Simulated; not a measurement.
# Geometry relaxation of Ti6HO12F (part 2 of 3)

The same run, continued: Ti6HO12F (slab, 20 atoms in the cell); DFT r2SCAN-D3(BJ), scalar-relativistic, plane waves, PAW, PAW set soft_1, no spin polarisation; cutoff 500 eV, 2×2×1 k-mesh, Gaussian smearing of 0.05 eV. The structure derives from an entry of the Crystallography Open Database. The input holds or restrains some coordinates. It belongs to a series of runs on one base structure; here: end point A relaxed.

Geometry of the input (Å; fractional positions):
```
5.4621  0.0000  0.0000
1.6013  5.2221  0.0000
0.0000  0.0000  18.7065
Ti 0.0000  0.0000  0.0535
Ti 0.3867  0.3867  0.1119
O  0.1667  0.1667  0.1247
O  0.0817  0.6916  0.1119
O  0.6066  0.6066  0.0991
O  0.6916  0.0817  0.1119
Ti 0.7733  0.7733  0.1703
Ti 0.1600  0.1600  0.2288
O  0.9400  0.9400  0.2416
O  0.8550  0.4649  0.2288
O  0.3799  0.3799  0.2159
O  0.4649  0.8550  0.2288
Ti 0.5466  0.5466  0.2872
Ti 0.9333  0.9333  0.3457
O  0.7133  0.7133  0.3585
O  0.6283  0.2382  0.3457
O  0.1532  0.1532  0.3328
O  0.2382  0.6283  0.3457
F  0.9106  0.0895  0.5071
H  0.7535  0.0950  0.5285
```

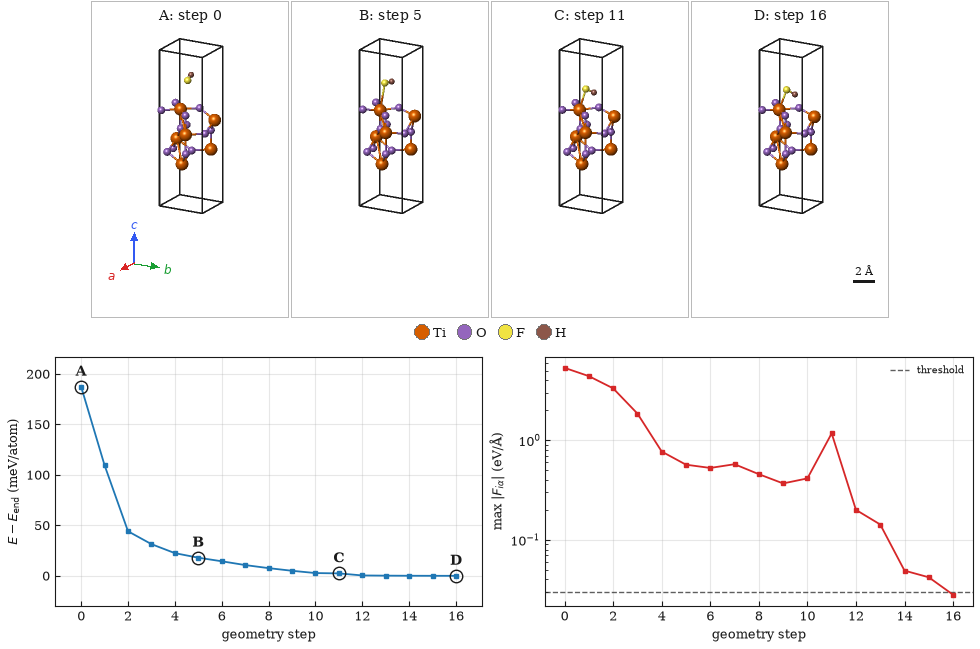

*Frames of the restrained relaxation (ball-and-stick view of the cell of the calculation, with the vacuum cut short (origin shifted), seen slightly off an axis) above the curves, on which the letters mark them (the first geometry is step 0 here and step 1 in the log).*

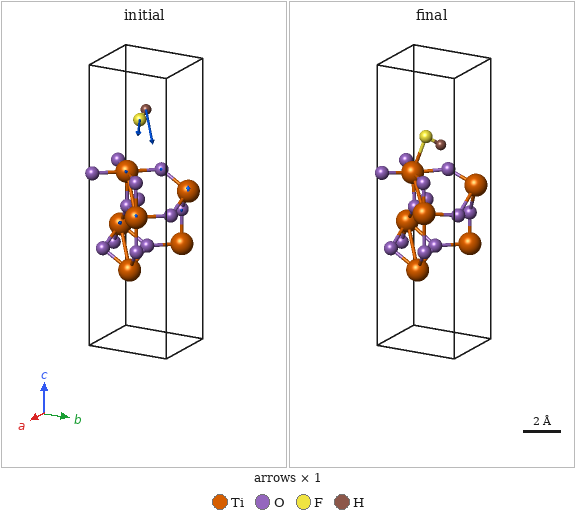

*Before (left) and after (right) the restrained relaxation, at one scale (ball-and-stick view of the cell of the calculation, with the vacuum cut short (origin shifted), seen slightly off an axis). The blue arrows give the displacements, at true length.*

The atom that moves furthest is H20 (2.00 Å). By element the largest moves are H 2.00 Å, F 1.09 Å, Ti 0.34 Å, O 0.19 Å. The cell stays as it was. Among the contacts that change: Ti14–F19 3.131 → 2.211 Å, O11–Ti13 1.981 → 2.311 Å, Ti1–Ti7 2.957 → 3.204 Å, O12–Ti13 1.947 → 2.189 Å. New near contacts form: Ti14–F19 (3.13 → 2.21 Å). Among the angles that change: Ti8–O11–Ti13 130.6° → 109.0°, Ti7–O9–Ti8 130.6° → 145.7°, O16–Ti14–O18 180.0° → 165.1°. Over 16 geometry steps the energy falls by 187 meV per atom. Largest force component left free by the constraints: 5.3 eV/Å at the start, 0.028 eV/Å at the end. (Atoms are counted from 1 in the order of the input.)

```
preconditioner: auto → LDOS  [insulator: Δε(μ)=0.091 eV  Ē_g=9.527 eV  σ=0.050 eV  W_gap=0.80  n_scr=92 (ndim 8)  ℏωp=16.2 eV  f_vac=0.564  D(μ)=4.90/eV (n_scr^D=18)  ε∞_Penn≈3.9  β→1.0]
Free energy (F): -22694.973055 eV
Harris-Foulkes:  -22694.973055 eV  (|F-HF|=6.64e-9)
Internal energy: -22694.966936 eV  (E = F + TS)
E sigma→0 (E₀):  -22694.969996 eV
Entropy (-TS):   -0.006119 eV (-0.306 meV/atom)
Fermi energy:    0.012730 eV
--- Per-component energies (eV) ---
  E_band       = -2681.484398
  E_kinetic    = 3912.769180
  E_local      = -98272.435521  (includes V_loc(G=0)·N_el)
[...]
  E_nonlocal   = 1049.582887
  E_hartree    = 47231.740291
  E_xc         = -1610.383440
  E_vxc        = -2321.148716  (∫ρ·V_xc dr)
  E_paw        = -8472.858189  (= ΣΔE_a)
  E_vpaw       = -1667.109546  (= ΣTr[D̂ρ^β])
  E_aug_tail   = 0.003458  (compensation charges beyond the density's cutoff)
  E_vtau       = 153.374321  (kinetic-family band-sum trace: ∫τ·v_τ [+ j·A + Jᵃ·Aᵃ] dr)
  E_ewald      = 33469.873304
  E_disp       = -1.323484  (pairwise vdW)
  E_core_change = -1.935423  (= ΣΔE_core)
  E_smearing   = -0.006119  (= −TS)
  E_closure    = -0.000000  (closes the sum)
  Σ components = -22694.973055   (vs F -22694.973055, Δ=0.00e0)
--- Forces (eV/Å), atoms counted from 1 ---
  atom   1  Ti    -0.87563343    -0.66077658     9.30268043
  atom   2  Ti     2.05786151     1.53031564     3.94392679
  atom   3  O     -1.98355911    -1.46260465    -4.84024990
  atom   4  O      0.28021466     1.87381689    -3.77619544
  atom   5  O     -1.34720998    -0.99909023    -0.88498807
  atom   6  O      1.87015635    -0.28296214    -3.75141260
  atom   7  Ti    -0.00682016     0.00275188    -0.01019843
  atom   8  Ti     0.00327866     0.00170756    -0.00798382
  atom   9  O      0.00831036     0.00687271    -0.01269062
  atom  10  O      0.00275510    -0.00734337     0.00279522
  atom  11  O      0.00304392     0.00279782     0.00561773
  atom  12  O     -0.00295263     0.00372654     0.00215625
  atom  13  Ti     0.00663526     0.00388226     0.01345492
  atom  14  Ti     0.02810801     0.00675567     0.01103289
  atom  15  O     -0.02563561    -0.02089324    -0.00549743
  atom  16  O     -0.01118670     0.01602386    -0.00014568
  atom  17  O     -0.00399441    -0.00514722     0.01048173
  atom  18  O      0.00204883    -0.00545824    -0.00170745
  atom  19  F     -0.00082016    -0.01124135     0.00481322
  atom  20  H     -0.00459964     0.00688094    -0.00595766
  max |Σ_I F_I| component: 6.79e-5 eV/Å
--- Relaxed structure (17 steps of the walk, 17 accepted, 0 SCFs on fresh bases) ---
  F+E_penalty+E_count = -22694.97305508 eV   max|allowed force component| = 2.811e-2 eV/Å
  atoms:
    - { symbol: Ti, position: [0.0, 0.0, 0.053457199999999996] }
    - { symbol: Ti, position: [0.38665050000000006, 0.3866505, 0.1118989] }
    - { symbol: O, position: [0.16669170000000003, 0.1666917, 0.12474669999999999] }
    - { symbol: O, position: [0.08169050000000003, 0.6916105, 0.1118989] }
    - { symbol: O, position: [0.6066092, 0.6066092, 0.099051] }
    - { symbol: O, position: [0.6916105000000001, 0.0816905, 0.1118989] }
    - { symbol: Ti, position: [0.7463114728403003, 0.74704265307442, 0.17670946248474995] }
    - { symbol: Ti, position: [0.15703884833820453, 0.15767608650251275, 0.24053332673114036] }
    - { symbol: O, position: [0.9372761592787668, 0.9343929215577162, 0.2390809381699157] }
    - { symbol: O, position: [0.8578463099701494, 0.45852898175894136, 0.2292245001261134] }
    - { symbol: O, position: [0.38431718462837994, 0.3843102692972186, 0.2061992337296203] }
    - { symbol: O, position: [0.4588722091876492, 0.8585027045188387, 0.22903238044537236] }
    - { symbol: Ti, position: [0.5440431228228426, 0.5399575033355482, 0.30505701557294884] }
    - { symbol: Ti, position: [0.9323072776187349, 0.9028928232284025, 0.34090360869353553] }
    - { symbol: O, position: [0.7139204780268442, 0.7141749877216643, 0.3574973679055165] }
    - { symbol: O, position: [0.6538155989987189, 0.23388115266001125, 0.3477674027292151] }
    - { symbol: O, position: [0.14755025192969956, 0.14423739324423004, 0.3319629946225657] }
    - { symbol: O, position: [0.23285489179819688, 0.6470291925821564, 0.347517913014074] }
    - { symbol: F, position: [0.8719561077035554, 0.04704814182727988, 0.45191334228220514] }
    - { symbol: H, position: [0.742175443080776, 0.178409220833052, 0.4242549351308112] }
```

Trajectory as extended XYZ (Å, eV, eV/Å), 17 frames, from step=1 to step=17:
```
20
Lattice="5.4621 0.0000 0.0000 1.6013 5.2221 0.0000 0.0000 0.0000 18.7065" Properties=species:S:1:pos:R:3:forces:R:3 step=1 energy=-22691.22662
Ti    0.0000    0.0000    1.0000   -0.2673  -0.1976   6.6683
Ti    2.7310    2.0191    2.0932    3.0111   2.2259   4.1924
O     1.1774    0.8705    2.3336   -1.0262  -0.7588  -4.5036
O     1.5536    3.6117    2.0932    0.8574   0.5813  -3.3022
O     4.2847    3.1678    1.8529   -1.7974  -1.3288  -0.4864
O     3.9085    0.4266    2.0932    0.8071   0.6492  -3.3019
Ti    5.4621    4.0383    3.1865   -2.0877  -1.5436   2.9881
Ti    1.1298    0.8353    4.2797   -0.5966  -0.4406   5.3464
O     6.6395    4.9088    4.5201   -0.4516  -0.3328  -1.0426
O     5.4145    2.4278    4.2797    0.7897   0.2968  -1.4457
O     2.6834    1.9839    4.0394   -0.0793  -0.0579  -3.3974
O     3.9085    4.4649    4.2797    0.5147   0.6679  -1.4463
Ti    3.8608    2.8544    5.3730   -0.4211  -0.3144   5.1528
Ti    6.5919    4.8736    6.4662   -0.4183  -0.2783  -0.7509
O     5.0382    3.7249    6.7065    0.4198   0.3289  -1.1370
O     3.8132    1.2440    6.4662    1.6465  -0.5643  -0.6819
O     1.0822    0.8001    6.2259   -0.8183  -0.6155  -1.8930
O     2.3072    3.2810    6.4662   -0.0570   1.7775  -0.6670
F     5.1173    0.4674    9.4865   -0.7102  -0.1017   0.2939
H     4.2678    0.4963    9.8865    0.6844   0.0066  -0.5864
20
Lattice="5.4621 0.0000 0.0000 1.6013 5.2221 0.0000 0.0000 0.0000 18.7065" Properties=species:S:1:pos:R:3:forces:R:3 step=2 energy=-22692.78333
Ti    0.0000    0.0000    1.0000   -0.4292  -0.3184   7.6088
Ti    2.7310    2.0191    2.0932    2.7350   2.0272   4.4178
O     1.1774    0.8705    2.3336   -1.3286  -0.9791  -4.6514
O     1.5536    3.6117    2.0932    0.6993   0.9919  -3.5604
O     4.2847    3.1678    1.8529   -1.7803  -1.3156  -0.7653
O     3.9085    0.4266    2.0932    1.1503   0.3859  -3.5634
Ti    5.4144    4.0036    3.2129   -1.8132  -1.3413   2.2991
Ti    1.1247    0.8334    4.3459   -0.2535  -0.1891   3.9177
O     6.6204    4.8971    4.4523   -0.0454  -0.0286  -0.5872
O     5.3951    2.4072    4.2656    0.7676   0.4299  -1.2338
O     2.6918    1.9919    3.9834   -0.0487  -0.0357  -2.5676
O     3.8819    4.4556    4.2642    0.6291   0.6065  -1.2383
Ti    3.8571    2.8555    5.4379   -0.5255  -0.3840   4.4127
Ti    6.5847    4.8747    6.3869   -0.7404  -0.5540   0.0125
O     5.0687    3.7546    6.6481   -0.0648  -0.0490  -0.8460
O     3.9118    1.2342    6.4484    0.7104   0.2532  -0.6605
O     1.0528    0.7804    6.2066   -0.0654  -0.0417  -2.0317
O     2.3243    3.3891    6.4494    0.4491   0.6087  -0.6734
F     5.1338    0.3675    9.4454   -1.2639   0.0994   0.2832
H     4.2307    0.5213    9.6961    1.2171  -0.1668  -0.5720
20
Lattice="5.4621 0.0000 0.0000 1.6013 5.2221 0.0000 0.0000 0.0000 18.7065" Properties=species:S:1:pos:R:3:forces:R:3 step=3 energy=-22694.09025
Ti    0.0000    0.0000    1.0000   -0.7926  -0.5858   9.2589
Ti    2.7310    2.0191    2.0932    2.3784   1.7619   3.4959
O     1.1774    0.8705    2.3336   -1.9939  -1.4685  -5.0835
O     1.5536    3.6117    2.0932    0.3615   1.8436  -3.9015
O     4.2847    3.1678    1.8529   -1.4981  -1.1089  -1.0021
O     3.9085    0.4266    2.0932    1.8655  -0.1860  -3.9048
Ti    5.3223    3.9353    3.2997   -0.7460  -0.5381  -0.1330
Ti    1.1379    0.8438    4.4801    0.2612   0.1846  -3.3276
O     6.6065    4.8882    4.4014    0.4522   0.3421   0.9964
O     5.4042    2.4038    4.2518    0.3377  -0.2075   0.0117
O     2.7116    2.0071    3.8538    0.0631   0.0446   0.1855
O     3.8806    4.4660    4.2487   -0.0986   0.3753   0.0123
Ti    3.8367    2.8414    5.6342    0.0215   0.0499   0.0142
Ti    6.5400    4.8430    6.3303   -1.1386  -0.8850  -0.6549
O     5.0591    3.7489    6.6132    0.9022   0.6653   0.2997
O     3.9887    1.2438    6.4355    0.0943  -0.5907   0.3946
O     1.0488    0.7783    6.1048    0.1166   0.1042   3.2604
O     2.3566    3.4634    6.4336   -0.5347   0.2511   0.3620
F     5.1326    0.3060    9.4021   -2.1443   0.4353   0.3169
H     4.2072    0.5417    9.5745    2.0921  -0.4881  -0.6015
20
Lattice="5.4621 0.0000 0.0000 1.6013 5.2221 0.0000 0.0000 0.0000 18.7065" Properties=species:S:1:pos:R:3:forces:R:3 step=4 energy=-22694.34504
Ti    0.0000    0.0000    1.0000   -0.8467  -0.6214   9.3185
Ti    2.7310    2.0191    2.0932    2.2707   1.6807   3.5622
O     1.1774    0.8705    2.3336   -1.9697  -1.4621  -4.9804
O     1.5536    3.6117    2.0932    0.3142   1.8424  -3.8401
O     4.2847    3.1678    1.8529   -1.4386  -1.0624  -0.9039
O     3.9085    0.4266    2.0932    1.8527  -0.2359  -3.8318
Ti    5.3015    3.9173    3.3120   -0.4810  -0.3728  -0.2207
Ti    1.1519    0.8538    4.4907    0.0211   0.0398  -1.8562
O     6.6062    4.8826    4.4214    0.3846   0.2543   0.7016
O     5.4103    2.3931    4.2672    0.1500   0.0000   0.0367
O     2.7072    2.0062    3.8553    0.1357   0.0961   0.2394
O     3.8727    4.4688    4.2678    0.0061   0.1607   0.0427
Ti    3.8300    2.8556    5.6924    0.0098  -0.1861  -0.0160
Ti    6.5187    4.8168    6.3186   -0.5082  -0.2100  -0.4250
O     5.0604    3.7589    6.6575    0.5348   0.3699   0.2516
O     3.9974    1.2372    6.4628    0.0338  -0.2371   0.2379
O     1.0729    0.7901    6.1472   -0.1719  -0.0873   1.7714
O     2.3492    3.4691    6.4965   -0.2666   0.0725   0.1935
F     4.9716    0.1879    9.4138   -1.5325   0.3491   0.1445
H     4.0595    0.4459    9.5373    1.5013  -0.3906  -0.4240
20
Lattice="5.4621 0.0000 0.0000 1.6013 5.2221 0.0000 0.0000 0.0000 18.7065" Properties=species:S:1:pos:R:3:forces:R:3 step=5 energy=-22694.52350
Ti    0.0000    0.0000    1.0000   -0.8846  -0.6489   9.2688
Ti    2.7310    2.0191    2.0932    2.1892   1.6188   3.9094
O     1.1774    0.8705    2.3336   -1.8925  -1.4071  -4.7842
O     1.5536    3.6117    2.0932    0.2975   1.7970  -3.7498
O     4.2847    3.1678    1.8529   -1.4034  -1.0364  -0.7994
O     3.9085    0.4266    2.0932    1.8063  -0.2385  -3.7403
Ti    5.2845    3.9038    3.3161   -0.3484  -0.1818  -0.0818
Ti    1.1517    0.8581    4.4942   -0.0418  -0.0983  -0.2686
O     6.6096    4.8822    4.4553    0.2103   0.1503   0.1022
O     5.4140    2.3930    4.2874    0.0949   0.0516   0.0107
O     2.7112    2.0091    3.8707    0.0443   0.0220  -0.0776
O     3.8703    4.4687    4.2929    0.1033   0.1173  -0.0328
Ti    3.8291    2.8581    5.7452   -0.0682  -0.1077   0.2058
Ti    6.5014    4.8062    6.3222    0.0520   0.0857  -0.0503
O     5.0670    3.7684    6.7124   -0.0005  -0.0065   0.0885
O     3.9969    1.2337    6.5079   -0.0627   0.0531   0.0948
O     1.0633    0.7906    6.1949   -0.1221  -0.0873   0.2488
O     2.3380    3.4654    6.5508    0.0702  -0.0514  -0.0449
F     4.9366    0.1388    9.3197   -0.7716   0.1661  -0.0893
H     4.0455    0.4373    9.3405    0.7282  -0.1974  -0.2145
20
Lattice="5.4621 0.0000 0.0000 1.6013 5.2221 0.0000 0.0000 0.0000 18.7065" Properties=species:S:1:pos:R:3:forces:R:3 step=6 energy=-22694.61382
Ti    0.0000    0.0000    1.0000   -0.9143  -0.6741   9.2886
Ti    2.7310    2.0191    2.0932    2.1140   1.5605   3.9994
O     1.1774    0.8705    2.3336   -1.8760  -1.3959  -4.7182
O     1.5536    3.6117    2.0932    0.2891   1.8017  -3.7298
O     4.2847    3.1678    1.8529   -1.3707  -1.0104  -0.7798
O     3.9085    0.4266    2.0932    1.8090  -0.2532  -3.7258
Ti    5.2698    3.8945    3.3165   -0.1290  -0.0531  -0.0609
Ti    1.1544    0.8581    4.4976   -0.0860  -0.1126   0.0687
O     6.6173    4.8893    4.4656    0.0978   0.0787  -0.0552
O     5.4254    2.3985    4.3010    0.0316   0.0361   0.0241
O     2.7169    2.0097    3.8708    0.0175   0.0128  -0.1121
O     3.8795    4.4761    4.3074    0.0517   0.0646  -0.0150
Ti    3.8317    2.8560    5.7824    0.0391  -0.0056   0.0688
Ti    6.4979    4.8047    6.3237    0.1986   0.1487   0.1429
O     5.0712    3.7711    6.7439   -0.1263  -0.0938   0.0117
O     3.9952    1.2354    6.5411   -0.0771   0.0100   0.0471
O     1.0571    0.7861    6.2100   -0.0715  -0.0547  -0.0428
O     2.3389    3.4631    6.5699    0.0172  -0.0309  -0.0622
F     4.8848    0.0669    9.1458   -0.5691   0.1862  -0.1245
H     4.0393    0.4731    9.1479    0.5550  -0.2142  -0.2252
20
Lattice="5.4621 0.0000 0.0000 1.6013 5.2221 0.0000 0.0000 0.0000 18.7065" Properties=species:S:1:pos:R:3:forces:R:3 step=7 energy=-22694.68461
Ti    0.0000    0.0000    1.0000   -0.9134  -0.6795   9.2825
Ti    2.7310    2.0191    2.0932    2.0772   1.5380   4.0263
O     1.1774    0.8705    2.3336   -1.8889  -1.4004  -4.7047
O     1.5536    3.6117    2.0932    0.2855   1.8158  -3.7247
O     4.2847    3.1678    1.8529   -1.3505  -0.9940  -0.7762
O     3.9085    0.4266    2.0932    1.8166  -0.2564  -3.7260
Ti    5.2661    3.8949    3.3128   -0.0445  -0.0318   0.0141
Ti    1.1502    0.8544    4.4977   -0.0868  -0.0785   0.1147
O     6.6213    4.8978    4.4704    0.0318   0.0373  -0.0390
O     5.4320    2.4060    4.3086    0.0047   0.0232  -0.0043
O     2.7181    2.0094    3.8684    0.0261   0.0224  -0.1201
O     3.8876    4.4840    4.3121    0.0156   0.0308  -0.0279
Ti    3.8361    2.8533    5.7875    0.0910   0.0689   0.0715
Ti    6.5031    4.8118    6.3361    0.1092  -0.0061   0.1161
O     5.0701    3.7684    6.7550   -0.0612  -0.0368  -0.0694
O     3.9842    1.2371    6.5572   -0.0425  -0.0629   0.0434
O     1.0493    0.7814    6.2136   -0.0110  -0.0070  -0.0324
O     2.3395    3.4580    6.5644   -0.0422   0.0172  -0.0578
F     4.8737    0.0335    9.0317   -0.5280   0.2116  -0.2350
H     4.0594    0.4955    8.9550    0.5111  -0.2116  -0.1492
20
Lattice="5.4621 0.0000 0.0000 1.6013 5.2221 0.0000 0.0000 0.0000 18.7065" Properties=species:S:1:pos:R:3:forces:R:3 step=8 energy=-22694.75970
Ti    0.0000    0.0000    1.0000   -0.9160  -0.6844   9.3021
Ti    2.7310    2.0191    2.0932    2.0381   1.5115   4.0075
O     1.1774    0.8705    2.3336   -1.9175  -1.4159  -4.6935
O     1.5536    3.6117    2.0932    0.2700   1.8431  -3.7225
O     4.2847    3.1678    1.8529   -1.3149  -0.9692  -0.7693
O     3.9085    0.4266    2.0932    1.8353  -0.2759  -3.7276
Ti    5.2626    3.8941    3.3117    0.0260   0.0101   0.0056
Ti    1.1439    0.8491    4.5018   -0.0481  -0.0338   0.0382
O     6.6232    4.9039    4.4754    0.0000   0.0141  -0.0416
O     5.4354    2.4103    4.3145   -0.0061  -0.0086  -0.0001
O     2.7194    2.0100    3.8627    0.0122   0.0083  -0.0537
O     3.8917    4.4890    4.3141   -0.0138   0.0142  -0.0098
Ti    3.8434    2.8490    5.7920    0.0887   0.0395   0.0234
Ti    6.5102    4.8130    6.3486    0.0082  -0.1037   0.1554
O     5.0706    3.7636    6.7588   -0.0540  -0.0395  -0.1079
O     3.9748    1.2320    6.5709   -0.0636   0.0280  -0.0359
O     1.0436    0.7763    6.2192    0.0511   0.0429  -0.0012
O     2.3392    3.4506    6.5541   -0.0587   0.0234  -0.0231
F     4.8522    0.0001    8.8400   -0.5125   0.2957  -0.1242
H     4.0784    0.5380    8.7882    0.5754  -0.3001  -0.2202
```

A run of the r2SCAN-D3(BJ) relaxation behind this (20 atoms in its input) took 5.6 min of wall time on 4 threads of Arm Neoverse V1, with a peak memory of 2.1 GiB. Command: `dft run input.yaml --threads 4 --pin off --max-ram 10240MiB --backend cpu --events-out ev --progress --plain --runs-dir out`. The host was shared with other jobs. The program was a development build.
